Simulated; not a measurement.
# GaAs: what the settings do to the optical spectrum, part 2 of 2

Settings are changed, step by step, from a base run on GaAs.

DFT, PBE, plane-wave PAW, default files, scalar-relativistic, independent-particle optical response without local fields.

So far. Step 6 (Scissors of 1.6 eV): ε∞ goes from 14.2 to 9.84, the least direct gap goes from 0.515 to 2.11 eV, the onset goes from 0.699 to 2.11 eV and the main peak goes from 4.24 to 5.84 eV, at about the same cost.

## 7. Scissors of 2 eV

input.yaml

```yaml
crystal:
  lattice:
    - [0.0, 2.82685, 2.82685]
    - [2.82685, 0.0, 2.82685]
    - [2.82685, 2.82685, 0.0]
  atoms:
    - { symbol: As, position: [0.75, 0.75, 0.75] }
    - { symbol: Ga, position: [0.0, 0.0, 0.0] }
kpoints:
  mp_grid: { grid: [7, 7, 7] }
scf:
  occupations: { method: fixed }
hamiltonian:
  xc: pbe
  pseudopotentials: { kind: paw }
output:
  optics:
    e_range: [0, 14]
    de: 0.05
    sigma: 0.1
    scissors: 2.0
    nscf_kmesh: { grid: [8, 8, 8] }
    bands: { spectra_wanted_up_to: 14 }
```

Launch:

```sh
$ dft run input.yaml --threads 4 --pin off --max-ram 8192MiB --backend cpu --events-out ev --progress --plain --runs-dir out
```

Numbers of over 12 decimals in the logs are rounded to 6 here.

The log of the run:

```text
[...]
Crystal: 2 atoms, lattice volume = 45.179 Å³
Basis set: ecut = 420 eV, 893 PW (Γ)
Bands: 18, of which v1, the nominal top of the filled ones, is band 14 counted from 1 (13 counted from 0)
[...]
k-points: 20 of 343 (time reversal used)
[...]
SCF 1 converged in 8 iterations: F = -8639.828238 eV  dr2 = 8.41e-12
[...]
SCF converged after 8 iterations
Free energy (F): -8639.828238 eV
[...]
Fermi energy:    8.186365 eV
[...]
(head of the table of spectra)
# eps_inf(xx yy zz) = 9.209217 9.209217 9.209217
# eps_inf_bands = all
# eps_inf_summed_bands(xx yy zz) = 9.135156 9.135156 9.135156
# eps_inf_completed(xx yy zz) = 9.209217 9.209217 9.209217
# k_sum = mesh_cells
# eps2_relative_error = 0.0049
# eps_inf_relative_error = 0.0039
# f_sum_n_eff(xx yy zz) = 9.212262 9.212262 9.212262 of n_electrons = 28.000000
# f_sum_n_eff_momentum_only(xx yy zz) = 8.462058 8.462058 8.462058
# n_bands = 27
# n_bands_set_by = photon_energy
# valid_up_to_ev = 20.329854
# evaluated_top_ev = 63.450000
# all_electron_strengths = true
# band_completion = completed
# lanczos_steps = 6
# wanted_up_to_ev = 14.000000
# change_inside_cells = 0.0001 (estimated)
```

The job ended after 6 s (4 threads of Arm Neoverse V1, shared host; peak memory 0.6 GiB; 22 s of CPU time).

Numbers from this step:

```
electronic dielectric constant ε∞, mean over x, y and z (by symmetry where fewer were run)                                                          : 9.209
absorption onset, first axis (α over 10⁴ cm⁻¹, or the direct gap if that lies higher)                                                               : 2.515 eV
main peak of Im epsilon, first axis                                                                                                                 : 6.241 eV
photocurrent from vertical transitions in a film 500 nm thick on a perfect mirror (two passes), AM1.5G, no front reflection, all carriers collected : 5.850 mA/cm²
least direct gap on the mesh                                                                                                                        : 2.515 eV
bands summed                                                                                                                                        : 27
spectra valid up to                                                                                                                                 : 20.33 eV
electrons in the f-sum                                                                                                                              : 9.212
```

The Im ε has structure finer than the step of the table below, so its rows give means over 1 eV, whole bins alone (the curve runs from 0 to 14 eV). Peaks (eV: height): base run 2.2: 17.1, 4.2: 38.5; scissors of 2 eV 4.2: 17.1, 6.2: 38.5.

The runs together. Table of Im ε by photon energy; means over each step:

| photon energy (eV) | base run | scissors of 2 eV |
| --- | --- | --- |
| 1 | 1.52 | 0 |
| 2 | 8.73 | 0.0150 |
| 3 | 11.6 | 1.53 |
| 4 | 22.9 | 8.72 |
| 5 | 12.2 | 11.6 |
| 6 | 8.37 | 22.9 |
| 7 | 3.96 | 12.2 |
| 8 | 2.41 | 8.37 |
| 9 | 1.96 | 3.96 |
| 10 | 1.23 | 2.41 |
| 11 | 0.870 | 1.96 |
| 12 | 0.560 | 1.23 |
| 13 | 0.442 | 0.870 |

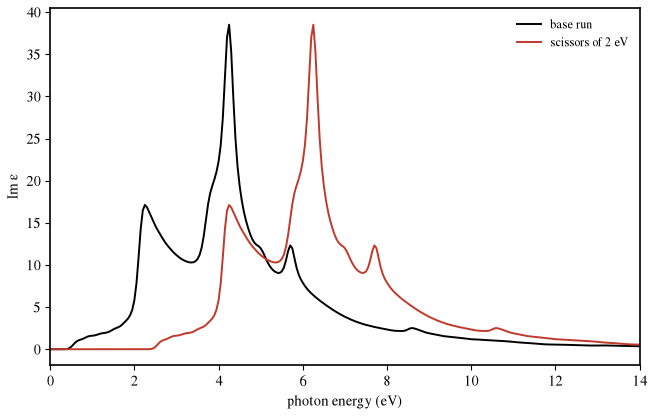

Im ε, plotted against photon energy.

ε∞ goes from 14.2 to 9.21, the least direct gap goes from 0.515 to 2.51 eV, the onset goes from 0.699 to 2.51 eV and the main peak goes from 4.24 to 6.24 eV, at about the same cost.

## 8. Cost and result

Times are for 4 threads of Arm Neoverse V1, shared host. Results by setting:

| no. | run | least direct gap on the mesh (eV) | absorption onset, first axis (α over 10⁴ cm⁻¹, or the direct gap if that lies higher) (eV) | electronic dielectric constant ε∞, mean over x, y and z (by symmetry where fewer were run) | main peak of Im epsilon, first axis (eV) | time | memory (GiB) |
| --- | --- | --- | --- | --- | --- | --- | --- |
| 1 | spectrum | 0.5148 | 0.6994 | 14.19 | 4.241 | 6.5 s | 0.61 |
| 2 | scissors of 0.4 eV | 0.9148 | 0.9884 | 12.64 | 4.641 | 6.4 s | 0.61 |
| 3 | scissors of 0.8 eV | 1.315 | 1.348 | 11.50 | 5.041 | 6.5 s | 0.61 |
| 4 | scissors of 1.2 eV | 1.715 | 1.723 | 10.58 | 5.441 | 6.3 s | 0.60 |
| 5 | scissors of 1.6 eV | 2.115 | 2.115 | 9.837 | 5.841 | 6.2 s | 0.60 |
| 6 | scissors of 2 eV | 2.515 | 2.515 | 9.209 | 6.241 | 6 s | 0.60 |

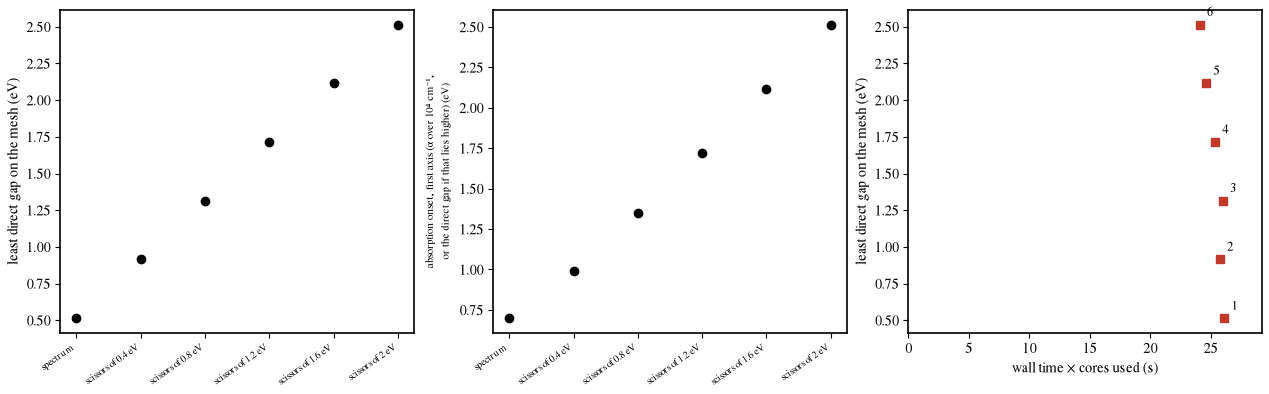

The series as plots; the last panel sets the first result against cost, with the runs numbered as in the table.

## 9. Summary of results

```json
{
  "electronic dielectric constant ε∞, mean over x, y and z (by symmetry where fewer were run) (independent particles)": "14.2",
  "absorption onset, first axis (α over 10⁴ cm⁻¹, or the direct gap if that lies higher)": "0.699 eV",
  "main peak of Im epsilon, first axis": "4.24 eV",
  "photocurrent from vertical transitions in a film 500 nm thick on a perfect mirror (two passes), AM1.5G, no front reflection, all carriers collected": "58.7 mA/cm²"
}
```

What this shows: ε∞ moves most in “scissors of 2 eV” (-35 %), “scissors of 1.6 eV” (-31 %) and “scissors of 1.2 eV” (-25 %). The absorption coefficient passes 10⁴ cm⁻¹ at 0.70 eV, in the infrared, so it absorbs across the visible. Across the runs of step 8 the least direct gap on the mesh runs from 0.515 eV (spectrum) to 2.51 eV (scissors of 2 eV). Excitons and phonon-assisted transitions are missing, and so are local fields; PBE gaps are as a rule too small, which pulls the onset down and ε∞ up. In the base run ε includes the program's bounded estimate of what the bands above those summed add.

[Logs are printed without paths, hosts, clocks, repeated set-up lines and the standing remarks that a program may print on its own settings, such as how far it seeks lower states.]

[Hosts, paths, dates, database ids (printed as entryN), source tags and the programs' standing remarks are cut or masked in the printed files.]
